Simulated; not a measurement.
# Relaxation around N on the S site in Li₉S₃N

N on the S site in Li₉S₃N, a crystal with space group Pm3̄m: neutral, in a supercell of 104 atoms whose total spin moment was set to 1 μB. The atoms were relaxed with PBEsol.

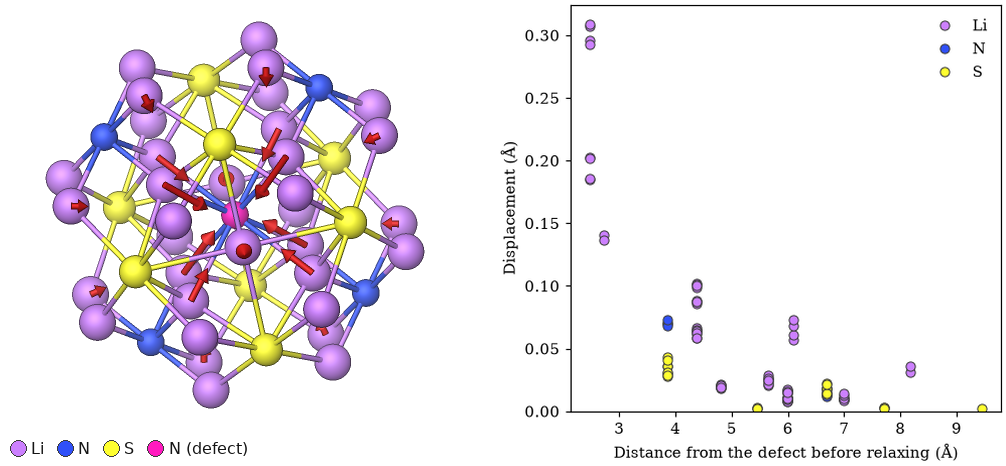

Left: the surroundings of the defect before relaxing, with arrows 5 times as long as the displacements. Right: how far each other atom moves.

The nearest neighbours of the N atom are ten Li. Some of them move toward it and others away: Li from 2.48–2.73 Å to 2.18–2.87 Å. The largest displacement of another atom is 0.31 Å; beyond 5.5 Å, half the shortest distance between a defect and its periodic image, no atom moves by more than 0.08 Å.

Measured cost: 10 min on 4 threads of Arm Neoverse V1, shared host (relaxation of atoms, PBEsol, spin-polarised, Li72S23N9, 104 atoms, k-mesh 1×1×1, cutoff 420 eV).
